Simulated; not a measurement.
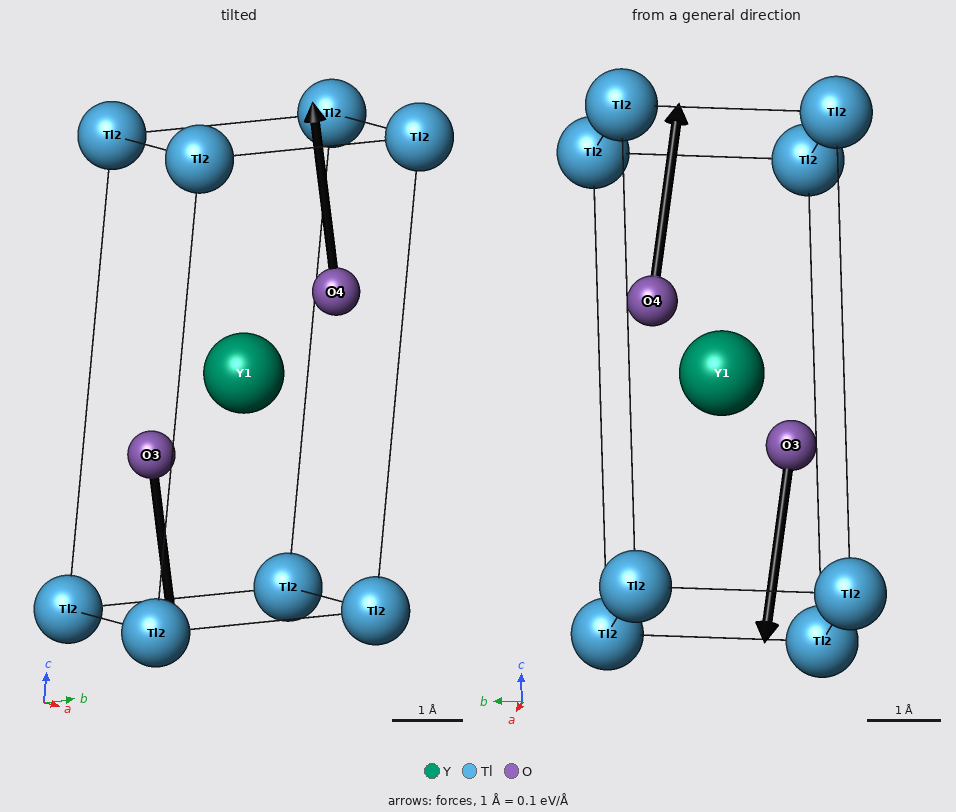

This spheres-only model is shown slightly off an axis and from a general direction. The edges of the cell (the run's own, in a reduced setting) are marked. The arrows are the computed forces on the atoms.

System: YTlO2. Method used: DFT PBEsol, scalar-relativistic, plane waves, PAW. It ran with a kinetic-energy cutoff of 420 eV, k-points about 0.25 Å⁻¹ apart, Gaussian smearing of 0.05 eV, no spin polarisation.

Q: Is the structure at a minimum of the energy?

A: No. The atoms still feel forces of up to about 0.25 eV/Å, far above a usual threshold of 0.01 to 0.03 eV/Å.

Q: On which atom is the force largest?

A: O3 and O4, about 0.25 eV/Å.

The structure comes from a structure listed in the Materials Project. The cell was then strained or its atoms displaced on purpose. It went into a calculation with the program.

Run time: the PBEsol single point behind this (4 atoms in its input) took 9.8 s (wall time) on one thread (processor not recorded). The program was a development build.
